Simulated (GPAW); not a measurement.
# AlN: how losses change with momentum transfer

AlN, cubic, space group F4̄3m (No. 216); a = 4.368 Å. GPAW computed the loss function with PBE in the random-phase approximation, with local fields, on 18 × 18 × 18 k-points and with Lorentzian lines of 0.40 eV full width. Each curve belongs to one momentum that the fast electron hands over, and is widened by a Gaussian of 0.8 eV, much as a spectrometer would do.

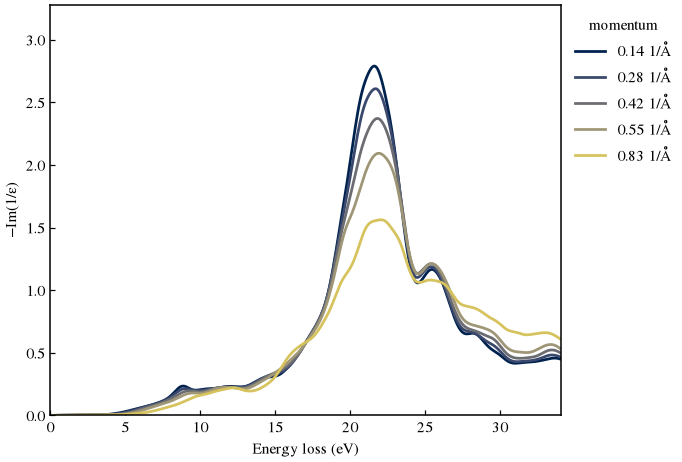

| momentum (1/Å) | highest point (eV) | its height |
| --- | --- | --- |
| 0.14 | 21.6 | 2.79 |
| 0.28 | 21.7 | 2.61 |
| 0.42 | 21.8 | 2.37 |
| 0.55 | 21.9 | 2.09 |
| 0.83 | 22.1 | 1.56 |

The highest point hardly moves, staying within 0.4 eV, while its height goes from 2.79 to 1.56. The momentum points along a body diagonal of the cube.

The run also holds a curve at 0.97 1/Å, not shown here. PBE's too small a gap and the missing excitons shift and reshape the losses near the onset. AlN normally takes another structure (P6₃mc).

Measured cost of this study's runs, whether or not they are used above (GPAW, PBE, AlN, 2 atoms, cutoff 500 eV), all on 1 thread of Arm Neoverse V1, shared host:

| run | k-mesh | local-field cutoff | wall time |
| --- | --- | --- | --- |
| SCF | 10×10×10 | – | 4.7 s |
| states at fixed density | 18×18×18 | – | 44 s |
| loss spectrum | 18×18×18 | 60 eV | 63 s |

Each time is that of one step. Some steps read the files of earlier runs, which need not all be listed here.
